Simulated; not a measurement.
## Molecular dynamics, with input and output: C2H5NOS (part 1 of 2)

- system: C2H5NOS
- method: RKS revPBE-d4/def2-SVP

The geometry comes from this level: PBE0-D4/def2-TZVP. Figures and captions count atoms from 1; the log counts them from 0 in places.

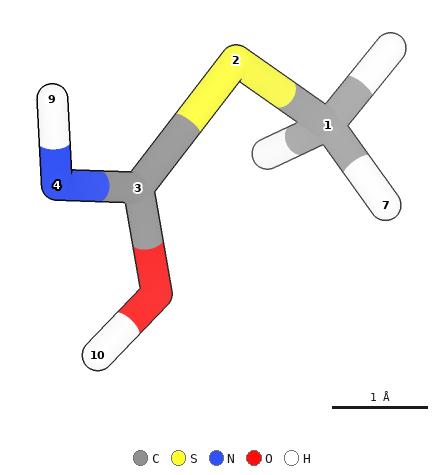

Figure 1. The starting structure (stick view, seen at a tilt; atoms are numbered from 1 in the order of the input).

### The input
```yaml
crystal:
  periodic: [false, false, false]
  atoms:
    - {symbol: C, position_ang: [0.346345, -0.340121, 1.652936]}
    - {symbol: S, position_ang: [-0.048665, -1.222047, 0.135616]}
    - {symbol: C, position_ang: [-0.216747, 0.063056, -1.050708]}
    - {symbol: N, position_ang: [-0.498235, -0.098348, -2.270230]}
    - {symbol: O, position_ang: [-0.015444, 1.291980, -0.550959]}
    - {symbol: H, position_ang: [0.458939, -1.111118, 2.416022]}
    - {symbol: H, position_ang: [1.279470, 0.210381, 1.553169]}
    - {symbol: H, position_ang: [-0.460249, 0.333619, 1.934437]}
    - {symbol: H, position_ang: [-0.625630, -1.073353, -2.518340]}
    - {symbol: H, position_ang: [-0.136683, 1.894749, -1.298943]}
basis:
  gaussian: {orbitals: def2-SVP}
hamiltonian: {xc: {name: revPBE}, dispersion: d4}
md: {timestep: 0.5 fs, n_steps: 30, ensemble: nvt_langevin, temperature: 300, initial_velocities: maxwell_boltzmann, friction: 0.01, seed: 528}
```

Machine: 4 threads of Arm Neoverse V2, 23 GiB of memory available, shared host.

Launched with:
```bash
dft run in.yaml --threads 4 --pin off --events-out ev --progress --plain --max-ram 10444MiB
```

### The program's output
```
Functional definition: revPBE
  name "revPBE"
  cite "Zhang & Yang, Phys. Rev. Lett. 80, 890 (1998) doi:10.1103/PhysRevLett.80.890"
  cite "Perdew, Burke & Ernzerhof, Phys. Rev. Lett. 77, 3865 (1996) doi:10.1103/PhysRevLett.77.3865"
  parameter kappa = 1.245
  parameter beta = 0.06672455060314922
  exchange = pbe_x(kappa = kappa, mu = beta*pi^2/3)
  correlation = pbe_c(beta = beta)
1126 factors; their error is unknown
mean field evaluation 1: about -16503.9182 eV, gradient 7.6e1 eV
mean field evaluation 2: about -16462.0982 eV, gradient 1.4e2 eV
mean field evaluation 4: about -16515.7022 eV, gradient 2.0e1 eV
mean field evaluation 8: about -16516.5242 eV, gradient 1.1e-1 eV
mean field evaluation 16: about -16516.4631 eV, gradient 1.4e-3 eV
mean field -16516.46306441 eV, -606.9688223562 hartree, gradient 1.2e-5 eV, S^2 0.000000; 0 other end points of the search recorded, 0 dependent functions left out
the calculation of the forces begins
reference -16516.46310451 eV, -606.9688238300 hartree; 24, 24 occupied and 75, 75 virtual orbitals, 1126 factors
md step     0: t =     0.00 fs  T =   270.0 K  F+E_penalty+E_count = -16517.15893488 eV  E_kin = 0.349002 eV  (30 SCF iters)
these checks for a lower state are left out or cut short: starts, cluster_reference, orbital_swaps, neighbouring_geometries, increment
1126 factors; their error is unknown
mean field -16516.46097198 eV, -606.9687454610 hartree, gradient 1.2e-5 eV, S^2 0.000000; 0 other end points of the search recorded, 0 dependent functions left out
the calculation of the forces begins
reference -16516.46101203 eV, -606.9687469328 hartree; 24, 24 occupied and 75, 75 virtual orbitals, 1126 factors
md step     1: t =     0.50 fs  T =   258.8 K  F+E_penalty+E_count = -16517.15720029 eV  E_kin = 0.334479 eV  (32 SCF iters, 3 dispersion substeps)
[... from here on the SCF iterations and repeated set-up lines of each step are left out, up to the last step ...]
md step     2: t =     1.00 fs  T =   249.5 K  F+E_penalty+E_count = -16517.14759755 eV  E_kin = 0.322455 eV  (32 SCF iters, 3 dispersion substeps)
md step     3: t =     1.50 fs  T =   235.7 K  F+E_penalty+E_count = -16517.13473337 eV  E_kin = 0.304700 eV  (32 SCF iters, 3 dispersion substeps)
md step     4: t =     2.00 fs  T =   231.2 K  F+E_penalty+E_count = -16517.12076221 eV  E_kin = 0.298833 eV  (32 SCF iters, 3 dispersion substeps)
md step     5: t =     2.50 fs  T =   221.5 K  F+E_penalty+E_count = -16517.10748128 eV  E_kin = 0.286335 eV  (32 SCF iters, 3 dispersion substeps)
md step     6: t =     3.00 fs  T =   211.7 K  F+E_penalty+E_count = -16517.09580002 eV  E_kin = 0.273696 eV  (32 SCF iters, 3 dispersion substeps)
md step     7: t =     3.50 fs  T =   205.1 K  F+E_penalty+E_count = -16517.08429261 eV  E_kin = 0.265127 eV  (32 SCF iters, 3 dispersion substeps)
md step     8: t =     4.00 fs  T =   212.6 K  F+E_penalty+E_count = -16517.07006896 eV  E_kin = 0.274785 eV  (32 SCF iters, 3 dispersion substeps)
md step     9: t =     4.50 fs  T =   194.4 K  F+E_penalty+E_count = -16517.05084983 eV  E_kin = 0.251255 eV  (32 SCF iters, 3 dispersion substeps)
md step    10: t =     5.00 fs  T =   182.2 K  F+E_penalty+E_count = -16517.02993779 eV  E_kin = 0.235466 eV  (32 SCF iters, 3 dispersion substeps)
md step    11: t =     5.50 fs  T =   172.2 K  F+E_penalty+E_count = -16517.01069888 eV  E_kin = 0.222555 eV  (32 SCF iters, 3 dispersion substeps)
md step    12: t =     6.00 fs  T =   162.6 K  F+E_penalty+E_count = -16516.99472857 eV  E_kin = 0.210174 eV  (32 SCF iters, 3 dispersion substeps)
md step    13: t =     6.50 fs  T =   149.0 K  F+E_penalty+E_count = -16516.98286734 eV  E_kin = 0.192604 eV  (33 SCF iters, 3 dispersion substeps)
md step    14: t =     7.00 fs  T =   139.6 K  F+E_penalty+E_count = -16516.97455206 eV  E_kin = 0.180488 eV  (32 SCF iters, 3 dispersion substeps)
md step    15: t =     7.50 fs  T =   123.5 K  F+E_penalty+E_count = -16516.97126456 eV  E_kin = 0.159686 eV  (32 SCF iters, 3 dispersion substeps)
md step    16: t =     8.00 fs  T =   127.4 K  F+E_penalty+E_count = -16516.97292484 eV  E_kin = 0.164623 eV  (32 SCF iters, 3 dispersion substeps)
md step    17: t =     8.50 fs  T =   122.4 K  F+E_penalty+E_count = -16516.97675542 eV  E_kin = 0.158214 eV  (32 SCF iters, 3 dispersion substeps)
md step    18: t =     9.00 fs  T =   129.8 K  F+E_penalty+E_count = -16516.98140896 eV  E_kin = 0.167782 eV  (30 SCF iters, 3 dispersion substeps)
md step    19: t =     9.50 fs  T =   135.2 K  F+E_penalty+E_count = -16516.98380814 eV  E_kin = 0.174701 eV  (32 SCF iters, 3 dispersion substeps)
md step    20: t =    10.00 fs  T =   139.6 K  F+E_penalty+E_count = -16516.98108761 eV  E_kin = 0.180406 eV  (32 SCF iters, 3 dispersion substeps)
md step    21: t =    10.50 fs  T =   141.4 K  F+E_penalty+E_count = -16516.97300332 eV  E_kin = 0.182829 eV  (32 SCF iters, 3 dispersion substeps)
md step    22: t =    11.00 fs  T =   131.3 K  F+E_penalty+E_count = -16516.96358239 eV  E_kin = 0.169688 eV  (33 SCF iters, 3 dispersion substeps)
md step    23: t =    11.50 fs  T =   129.3 K  F+E_penalty+E_count = -16516.95844189 eV  E_kin = 0.167139 eV  (33 SCF iters, 3 dispersion substeps)
md step    24: t =    12.00 fs  T =   125.7 K  F+E_penalty+E_count = -16516.95953212 eV  E_kin = 0.162461 eV  (33 SCF iters, 3 dispersion substeps)
md step    25: t =    12.50 fs  T =   127.8 K  F+E_penalty+E_count = -16516.96627714 eV  E_kin = 0.165180 eV  (33 SCF iters, 3 dispersion substeps)
md step    26: t =    13.00 fs  T =   146.6 K  F+E_penalty+E_count = -16516.97536537 eV  E_kin = 0.189509 eV  (33 SCF iters, 3 dispersion substeps)
md step    27: t =    13.50 fs  T =   174.4 K  F+E_penalty+E_count = -16516.98268640 eV  E_kin = 0.225391 eV  (33 SCF iters, 3 dispersion substeps)
md step    28: t =    14.00 fs  T =   167.8 K  F+E_penalty+E_count = -16516.98360774 eV  E_kin = 0.216861 eV  (32 SCF iters, 3 dispersion substeps)
md step    29: t =    14.50 fs  T =   157.7 K  F+E_penalty+E_count = -16516.97675872 eV  E_kin = 0.203804 eV  (32 SCF iters, 3 dispersion substeps)
these checks for a lower state are left out or cut short: starts, cluster_reference, orbital_swaps, neighbouring_geometries, increment
1126 factors; their error is unknown
mean field -16516.27461520 eV, -606.9618969754 hartree, gradient 1.4e-5 eV, S^2 0.000000; 0 other end points of the search recorded, 0 dependent functions left out
the calculation of the forces begins
reference -16516.27465555 eV, -606.9618984583 hartree; 24, 24 occupied and 75, 75 virtual orbitals, 1126 factors
1126 factors; their error is unknown
mean field evaluation 256: about -16512.6051 eV, gradient 3.9e1 eV
mean field -16516.27461520 eV, -606.9618969754 hartree, gradient 1.6e-5 eV, S^2 0.000000; 1 other end points of the search recorded, 0 dependent functions left out
the calculation of the forces begins
reference -16516.27465555 eV, -606.9618984583 hartree; 24, 24 occupied and 75, 75 virtual orbitals, 1126 factors
md step    30: t =    15.00 fs  T =   137.5 K  F+E_penalty+E_count = -16516.96461363 eV  E_kin = 0.177716 eV  (31 SCF iters, 3 dispersion substeps)
```

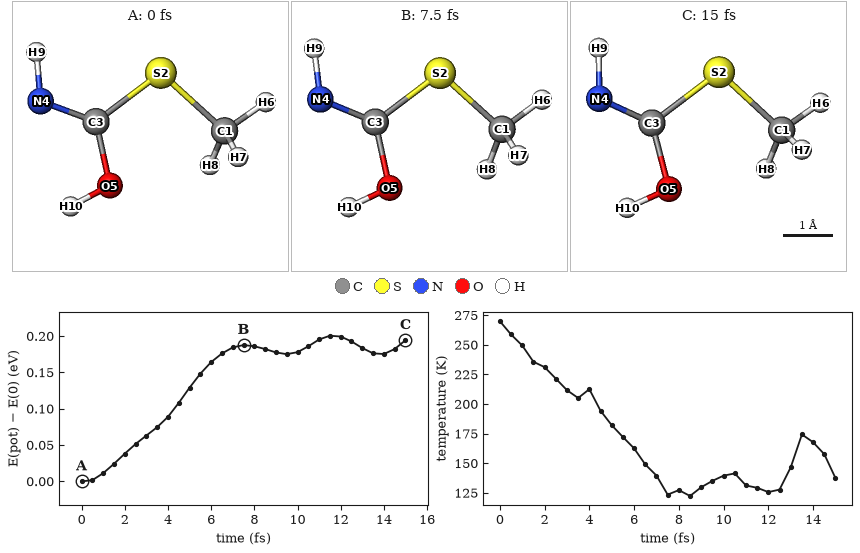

Figure 2. Frames of the molecular dynamics (ball-and-stick, seen at a tilt) above the curves, on which the letters mark them. The trajectory kept here has 31 frames over 15 fs. The temperature starts at 270 K, ranges from 122 to 270 K and averages 139 K over the second half. The potential energy ends 0.194 eV above its first value. After an unweighted best fit of the last frame on the first, the root-mean-square displacement is 0.11 Å, and H7 has moved furthest (0.19 Å).

```
Total energy: -16516.96465398 eV, -606.9872554329 hartree
Atom 0 at     0.348489    -0.338668     1.629240 Å, force    -0.227702     0.299894     1.329109 eV/Å
Atom 1 at    -0.036565    -1.237140     0.142146 Å, force    -0.544908    -0.016114    -0.452503 eV/Å
Atom 2 at    -0.311352     0.080747    -1.038392 Å, force     1.760354     0.091731     0.646805 eV/Å
Atom 3 at    -0.455758    -0.166958    -2.281942 Å, force    -0.661828    -0.048031    -0.343700 eV/Å
Atom 4 at    -0.006057     1.354239    -0.527681 Å, force    -0.915463    -1.638107    -0.587844 eV/Å
Atom 5 at     0.269477    -1.085134     2.452900 Å, force     0.268256     0.019662    -0.111528 eV/Å
Atom 6 at     1.390277     0.064486     1.588656 Å, force    -0.486364     0.145088     0.147037 eV/Å
Atom 7 at    -0.444215     0.423358     1.887715 Å, force     0.716774    -0.191558    -0.400009 eV/Å
Atom 8 at    -0.579450    -1.196661    -2.447359 Å, force     0.031497     0.801872     0.104321 eV/Å
Atom 9 at    -0.214481     1.911486    -1.296184 Å, force     0.059384     0.535565    -0.331689 eV/Å
Dipole moment:     0.009390     0.064286     0.297390 e Å
```

### Trajectory as extended XYZ (Å, eV, eV/Å), 31 frames, from step=0 to step=30
```
10
Properties=species:S:1:pos:R:3:forces:R:3 step=0 time_fs=0.0 energy=-16517.15893 temperature=270.0
C     0.3463   -0.3401    1.6529   -0.0104  -0.0867  -0.0204
S    -0.0487   -1.2220    0.1356   -0.0531  -0.7437   0.0022
C    -0.2167    0.0631   -1.0507    0.1110   0.0109   0.4945
N    -0.4982   -0.0983   -2.2702   -0.2589   0.3193  -1.2778
O    -0.0154    1.2920   -0.5510    0.2378   0.3716   0.9534
H     0.4589   -1.1111    2.4160    0.0662  -0.3765   0.4238
H     1.2795    0.2104    1.5532    0.5107   0.3311  -0.0389
H    -0.4602    0.3336    1.9344   -0.4306   0.3980   0.1676
H    -0.6256   -1.0734   -2.5183   -0.0858  -0.5904  -0.1905
H    -0.1367    1.8947   -1.2989   -0.0868   0.3665  -0.5140
10
Properties=species:S:1:pos:R:3:forces:R:3 step=1 time_fs=0.5 energy=-16517.15720 temperature=258.8
C     0.3455   -0.3419    1.6486   -0.0260  -0.1043   0.2586
S    -0.0486   -1.2211    0.1363   -0.0812  -0.7816  -0.0604
C    -0.2207    0.0629   -1.0479    0.1490   0.0668   0.3129
N    -0.4949   -0.1028   -2.2705   -0.1919   0.8445  -0.9986
O    -0.0149    1.2942   -0.5502    0.1493   0.5184   0.6308
H     0.4587   -1.1210    2.4144    0.0139  -0.1498   0.2679
H     1.2767    0.2130    1.5549    0.5539   0.2869  -0.0585
H    -0.4546    0.3464    1.9265   -0.3881   0.2658   0.1735
H    -0.6263   -1.0667   -2.5173   -0.1436  -1.0569  -0.3003
H    -0.1423    1.9007   -1.3044   -0.0352   0.1103  -0.2260
10
Properties=species:S:1:pos:R:3:forces:R:3 step=2 time_fs=1.0 energy=-16517.14760 temperature=249.5
C     0.3447   -0.3435    1.6444   -0.0158  -0.0700   0.5380
S    -0.0484   -1.2203    0.1371   -0.1096  -0.8177  -0.1220
C    -0.2247    0.0627   -1.0452    0.1908   0.1296   0.1448
N    -0.4916   -0.1072   -2.2709   -0.1380   1.2678  -0.7561
O    -0.0145    1.2966   -0.5492    0.0555   0.6496   0.3033
H     0.4575   -1.1305    2.4138   -0.0350   0.0731   0.1114
H     1.2765    0.2151    1.5563    0.5356   0.2143  -0.0686
H    -0.4499    0.3598    1.9187   -0.3133   0.1142   0.1670
H    -0.6273   -1.0626   -2.5175   -0.1899  -1.4161  -0.3787
H    -0.1481    1.9073   -1.3099    0.0196  -0.1448   0.0608
10
Properties=species:S:1:pos:R:3:forces:R:3 step=3 time_fs=1.5 energy=-16517.13473 temperature=235.7
C     0.3438   -0.3452    1.6403    0.0052   0.0436   0.7978
S    -0.0483   -1.2196    0.1377   -0.1390  -0.8533  -0.1799
C    -0.2287    0.0623   -1.0424    0.2280   0.1895  -0.0401
N    -0.4885   -0.1114   -2.2715   -0.1074   1.5050  -0.5531
O    -0.0145    1.2991   -0.5481   -0.0393   0.7781  -0.0224
H     0.4560   -1.1392    2.4130   -0.0784   0.2635  -0.0185
H     1.2783    0.2166    1.5575    0.4651   0.1212  -0.0730
H    -0.4465    0.3737    1.9121   -0.2011  -0.0651   0.1448
H    -0.6297   -1.0623   -2.5187   -0.2102  -1.5818  -0.4019
H    -0.1540    1.9144   -1.3155    0.0770  -0.4008   0.3462
10
Properties=species:S:1:pos:R:3:forces:R:3 step=4 time_fs=2.0 energy=-16517.12076 temperature=231.2
C     0.3427   -0.3472    1.6366    0.0411   0.2241   1.0181
S    -0.0482   -1.2190    0.1383   -0.1680  -0.8927  -0.2323
C    -0.2328    0.0617   -1.0393    0.2612   0.2465  -0.2570
N    -0.4853   -0.1151   -2.2724   -0.1040   1.5413  -0.3810
O    -0.0143    1.3014   -0.5470   -0.1316   0.8810  -0.3127
H     0.4543   -1.1464    2.4115   -0.1139   0.4026  -0.1049
H     1.2809    0.2180    1.5593    0.3652   0.0167  -0.0776
H    -0.4436    0.3871    1.9067   -0.0826  -0.2495   0.1160
H    -0.6332   -1.0657   -2.5206   -0.2001  -1.5417  -0.3670
H    -0.1605    1.9209   -1.3206    0.1327  -0.6283   0.5985
10
Properties=species:S:1:pos:R:3:forces:R:3 step=5 time_fs=2.5 energy=-16517.10748 temperature=221.5
C     0.3417   -0.3493    1.6330    0.0563   0.4435   1.2082
S    -0.0481   -1.2184    0.1389   -0.1959  -0.9334  -0.2858
C    -0.2369    0.0611   -1.0361    0.2947   0.2922  -0.4803
N    -0.4820   -0.1183   -2.2735   -0.1318   1.3939  -0.2505
O    -0.0143    1.3038   -0.5461   -0.2120   0.9123  -0.5202
H     0.4527   -1.1524    2.4094   -0.1439   0.5035  -0.1576
H     1.2832    0.2195    1.5613    0.2727  -0.0804  -0.0852
H    -0.4415    0.4003    1.9013    0.0420  -0.4410   0.0854
H    -0.6373   -1.0723   -2.5232   -0.1592  -1.3162  -0.2805
H    -0.1673    1.9249   -1.3247    0.1771  -0.7746   0.7663
10
Properties=species:S:1:pos:R:3:forces:R:3 step=6 time_fs=3.0 energy=-16517.09580 temperature=211.7
C     0.3409   -0.3513    1.6298    0.0450   0.6757   1.3680
S    -0.0476   -1.2179    0.1395   -0.2221  -0.9692  -0.3394
C    -0.2408    0.0607   -1.0328    0.3271   0.3097  -0.6925
N    -0.4787   -0.1213   -2.2747   -0.1940   1.0782  -0.1761
O    -0.0145    1.3065   -0.5455   -0.2761   0.8701  -0.6391
H     0.4514   -1.1572    2.4067   -0.1669   0.5741  -0.1822
H     1.2848    0.2213    1.5632    0.1984  -0.1634  -0.0939
H    -0.4403    0.4126    1.8965    0.1665  -0.6301   0.0548
H    -0.6423   -1.0824   -2.5270   -0.0845  -0.9151  -0.1416
H    -0.1745    1.9259   -1.3275    0.2066  -0.8300   0.8420
10
Properties=species:S:1:pos:R:3:forces:R:3 step=7 time_fs=3.5 energy=-16517.08429 temperature=205.1
C     0.3401   -0.3531    1.6271    0.0649   0.9264   1.4575
S    -0.0471   -1.2176    0.1399   -0.2477  -0.9993  -0.3856
C    -0.2445    0.0602   -1.0296    0.3588   0.3109  -0.9023
N    -0.4754   -0.1243   -2.2758   -0.2734   0.6915  -0.1263
O    -0.0145    1.3093   -0.5452   -0.3229   0.7486  -0.6688
H     0.4496   -1.1597    2.4031   -0.1789   0.5886  -0.1583
H     1.2866    0.2232    1.5642    0.1162  -0.2473  -0.0984
H    -0.4386    0.4235    1.8918    0.2569  -0.7837   0.0326
H    -0.6469   -1.0947   -2.5324    0.0087  -0.4344   0.0251
H    -0.1807    1.9243   -1.3285    0.2174  -0.8013   0.8245
10
Properties=species:S:1:pos:R:3:forces:R:3 step=8 time_fs=4.0 energy=-16517.07007 temperature=212.6
C     0.3392   -0.3551    1.6247    0.1072   1.1909   1.4778
S    -0.0465   -1.2175    0.1403   -0.2765  -1.0297  -0.4300
C    -0.2483    0.0596   -1.0264    0.3965   0.3190  -1.1005
N    -0.4722   -0.1272   -2.2771   -0.3601   0.2908  -0.0839
O    -0.0143    1.3123   -0.5449   -0.3563   0.5525  -0.6313
H     0.4472   -1.1599    2.3984   -0.1804   0.5435  -0.0829
H     1.2889    0.2237    1.5638    0.0349  -0.3220  -0.0978
H    -0.4360    0.4327    1.8872    0.3161  -0.8996   0.0184
H    -0.6511   -1.1083   -2.5384    0.1080   0.0615   0.1978
H    -0.1858    1.9209   -1.3279    0.2106  -0.7070   0.7323
10
Properties=species:S:1:pos:R:3:forces:R:3 step=9 time_fs=4.5 energy=-16517.05085 temperature=194.4
C     0.3383   -0.3567    1.6224    0.1659   1.4287   1.4545
S    -0.0461   -1.2173    0.1407   -0.3076  -1.0614  -0.4746
C    -0.2522    0.0587   -1.0234    0.4421   0.3465  -1.2710
N    -0.4692   -0.1301   -2.2783   -0.4399  -0.0556  -0.0396
O    -0.0141    1.3157   -0.5444   -0.3822   0.3067  -0.5593
H     0.4441   -1.1590    2.3928   -0.1769   0.4670   0.0222
H     1.2915    0.2224    1.5629   -0.0312  -0.3785  -0.0951
H    -0.4322    0.4406    1.8824    0.3411  -0.9752   0.0141
H    -0.6539   -1.1216   -2.5441    0.1969   0.4978   0.3522
H    -0.1898    1.9168   -1.3261    0.1917  -0.5761   0.5966
10
Properties=species:S:1:pos:R:3:forces:R:3 step=10 time_fs=5.0 energy=-16517.02994 temperature=182.2
C     0.3374   -0.3578    1.6205    0.2596   1.6255   1.3948
S    -0.0457   -1.2172    0.1411   -0.3396  -1.0905  -0.5113
C    -0.2563    0.0578   -1.0207    0.4972   0.3859  -1.4171
N    -0.4664   -0.1330   -2.2794   -0.5021  -0.3032   0.0198
O    -0.0138    1.3191   -0.5438   -0.4026   0.0373  -0.4580
H     0.4397   -1.1567    2.3879   -0.1663   0.3741   0.1363
H     1.2950    0.2200    1.5609   -0.0999  -0.4292  -0.0852
H    -0.4271    0.4470    1.8774    0.3273  -1.0015   0.0193
H    -0.6549   -1.1331   -2.5487    0.2624   0.8251   0.4704
H    -0.1933    1.9125   -1.3236    0.1641  -0.4233   0.4309
```

Timing: the run behind this (10 atoms in its input) took 25 s (wall time) on 4 threads of Arm Neoverse V2. The machine was shared with other jobs. The program was a development build.
